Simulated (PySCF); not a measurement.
**M06-2X/STO-3G run of H2CO (formaldehyde)**

Aim: the vertical ionisation energy of H2CO (formaldehyde) at M06-2X/STO-3G, from 2 runs. Input form: a Python script.

The calculation is run with PySCF 2.14.0.

6 further runs of the same task are left out: 6 set aside as unsound or not needed.

**Experimental background.**

NIST CCCBDB quotes, for the gas: vertical ionisation energy 10.88 eV.

The runs below are set against these values where they give the same quantity.

### Step 1. Starting point

H2CO has 4 atoms, charge 0, and is taken as a singlet. As SMILES, `C=O`. Geometry: relaxed at PBE0-D4/def2-TZVP.

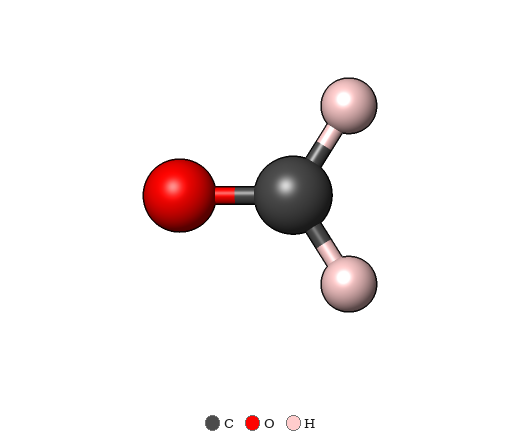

The structure, seen from a chosen angle (carbon dark grey, oxygen red, hydrogen pink).

### Step 2. The energy at M06-2X/STO-3G

job.py reads:

```python
from pyscf import gto, dft

system = gto.M(
    atom=[
    ('C', (-0.002800, -0.002200, -0.003300)),
    ('O', (0.692000, 0.544400, 0.801300)),
    ('H', (-0.544800, 0.559700, -0.790500)),
    ('H', (-0.144300, -1.101900, -0.007500)),
],
    verbose=3,
    charge=0,
    basis='sto-3g',
    max_memory=1860,
)

ks = dft.RKS(system, xc='m06-2x')
ks.grids.level = 5
ks.conv_tol = 1e-10
ks.kernel()
if not ks.converged:
    ks = ks.newton().run(ks.mo_coeff, ks.mo_occ)

e_tot = ks.e_tot
print('E = %.10f Eh' % e_tot)
```

The run is started by

```
$ OMP_NUM_THREADS=1 python job.py
```

The program printed:

```text
converged SCF energy = -112.949930628703
E = -112.9499306287 Eh
```

Run time: 1.8 s. Hardware: 1 thread of Arm Neoverse V2, shared host; peak memory 0.17 GiB.

### Step 3. The doublet cation at the same level

calc.py reads:

```python
from pyscf import gto, dft

molecule = gto.M(
    atom=[
    ('C', (-0.002800, -0.002200, -0.003300)),
    ('O', (0.692000, 0.544400, 0.801300)),
    ('H', (-0.544800, 0.559700, -0.790500)),
    ('H', (-0.144300, -1.101900, -0.007500)),
],
    max_memory=1860,
    charge=1,
    verbose=3,
    basis='sto-3g',
    spin=1,
)

calc0 = dft.UKS(molecule, xc='m06-2x')
calc0.grids.level = 5
calc0.conv_tol = 1e-10
calc0.kernel()
if not calc0.converged:
    calc0 = calc0.newton().run(calc0.mo_coeff, calc0.mo_occ)

energy = calc0.e_tot
print(f'total energy: {energy:.8f} hartree')
```

The run is started by

```
$ OMP_NUM_THREADS=1 python calc.py
```

The program printed:

```text
converged SCF energy = -112.61616914637  <S^2> = 0.76204403  2S+1 = 2.012008
total energy: -112.61616915 hartree
```

Wall time 3.3 s (1 thread of Arm Neoverse V2, shared host); peak memory 0.19 GiB.

### Step 4. What came out

Level: M06-2X/STO-3G.

| quantity | value |
| --- | --- |
| singlet H2CO: total energy | -112.94993 Eh |
| singlet H2CO: dipole moment | 1.33 D |
| singlet H2CO: HOMO energy | -6.57 eV |
| singlet H2CO: LUMO energy | 3.80 eV |
| singlet H2CO: HOMO–LUMO gap | 10.37 eV |
| doublet cation: total energy | -112.61617 Eh |
| doublet cation: HOMO energy (highest over α and β) | -20.35 eV |
| doublet cation: LUMO energy (lowest over α and β) | -11.70 eV |
| doublet cation: ⟨S²⟩ | 0.762 |
| vertical ionisation energy (to the doublet cation) | 9.082 eV |

The vertical ionisation energy comes to 9.08 eV (876 kJ/mol). −ε(HOMO) before ionisation, 6.57 eV, is 2.51 eV below this ionisation energy. The measured vertical value is 10.88 eV (NIST CCCBDB): this level is 1.80 eV (17 %) too low. In a minimal basis such a difference can be off by several eV, whatever the method. Mulliken charges (singlet H2CO) run from -0.17 on O2 to +0.06 on H3.
